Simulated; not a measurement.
# Where the states of TiC lie

TiC, cubic, space group Fm3̄m (No. 225); a = 4.333 Å. A PBE calculation by the program (a plane-wave cutoff of 420 eV and 18 × 18 × 18 k-points); the density of states was taken on 28 × 28 × 28 k-points. Zero is the Fermi level.

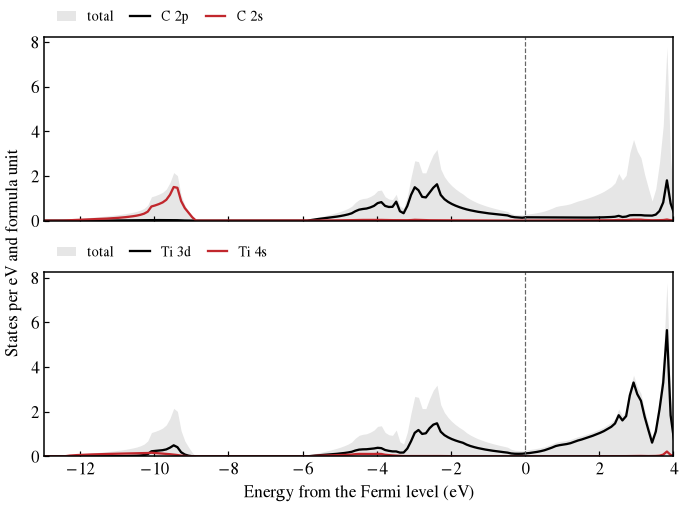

At the Fermi level the density of states is 0.28 states per eV and formula unit, a mix of C 2p (50 %) and Ti 3d (48 %). The Fermi level lies at a dip of the curve, which within 1.5 eV rises to 0.95 below and 0.88 above. From the Fermi level filled states run without a break down to −5.8 eV; the lowest 1 eV of this range is a mix of C 2p (50 %), Ti 3d (31 %) and Ti 4s (15 %).

The run (SCF and DOS, PBE, TiC, 2 atoms, k-mesh 18×18×18, cutoff 420 eV, dense mesh 28×28×28) took 2.2 s on 4 threads of Arm Neoverse V2, shared host.
